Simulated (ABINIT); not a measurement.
# Band structure of AlN

AlN, cubic, space group F4̄3m (No. 216), with a = 4.368 Å. The bands below were taken from a PBE calculation by ABINIT (a plane-wave cutoff of 980 eV). Dots are the computed points. Zero is the top of the valence band.

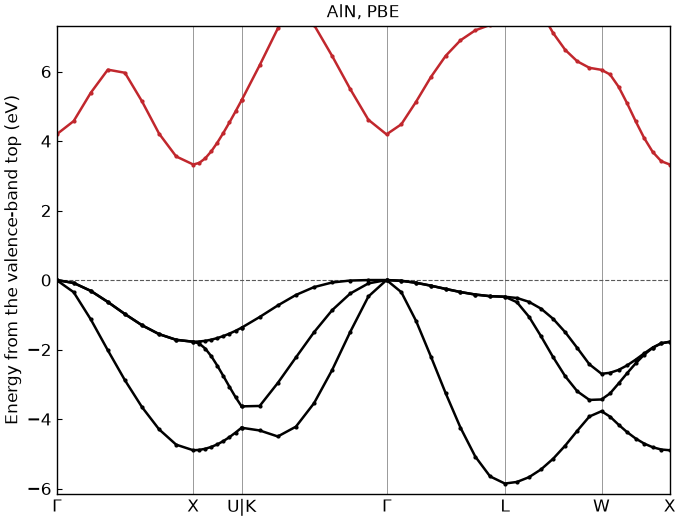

## Read from the plot

1. Where on the path does the valence band peak?
2. Where does the lowest empty state lie?
3. Is the gap on this path direct, and how large is it?

## Answers

1. At Γ.
2. At X.
3. Indirect, 3.32 eV; the smallest vertical gap is 4.19 eV.

Gaps from PBE tend to fall short of measured ones, often by a third or more. This is not the usual form of AlN, which has the space group P6₃mc.

Measured cost of this study's runs, whether or not they are used above (ABINIT, PBE, AlN, 2 atoms, cutoff 36 Ha), all on 1 thread of Intel Xeon Platinum 8259CL at 2.50GHz (Skylake/Cascade Lake), shared host:

| run | k-mesh | wall time |
| --- | --- | --- |
| SCF | 8×8×8 | 14 s |
| bands | – | 12 s |

Each time is that of one step. Some steps read the files of earlier runs, which need not all be listed here.
